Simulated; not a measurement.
# How the atoms sit in AgI

AgI, cubic, space group Fm3̄m (No. 225); a = 5.899 Å. This is the relaxed structure, by LDA.

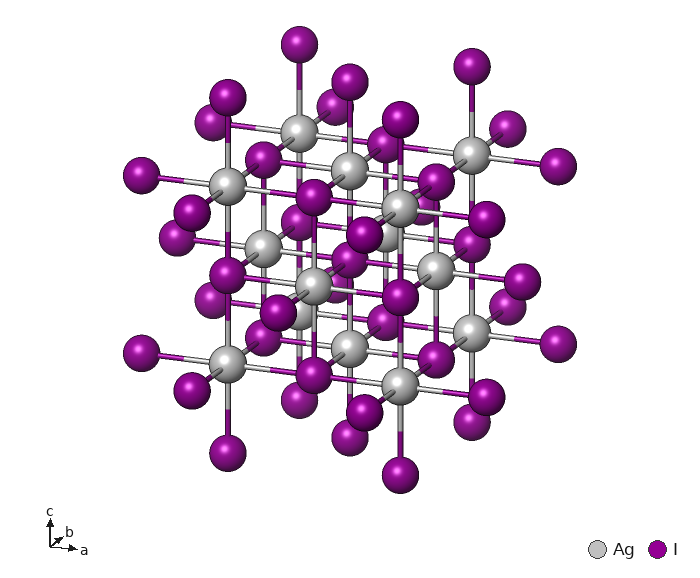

Atoms beyond the cell are drawn where they complete the neighbours of those inside.

Each Ag has six I neighbours, 2.95 Å away, at the corners of a regular octahedron. The AgI₆ octahedra share edges and corners with one another. Each I is bound to six Ag. The bonds link all atoms into one three-dimensional net.

With 4 formula units in a cell of 205.3 Å³ the density is 7.60 g/cm³. Whether AgI takes this structure at room conditions isn't tested here.

Run time: 2 s on 4 threads of Arm Neoverse V2, shared host (cell relaxation, LDA, AgI, 2 atoms, k-mesh 10×10×10, cutoff 420 eV).
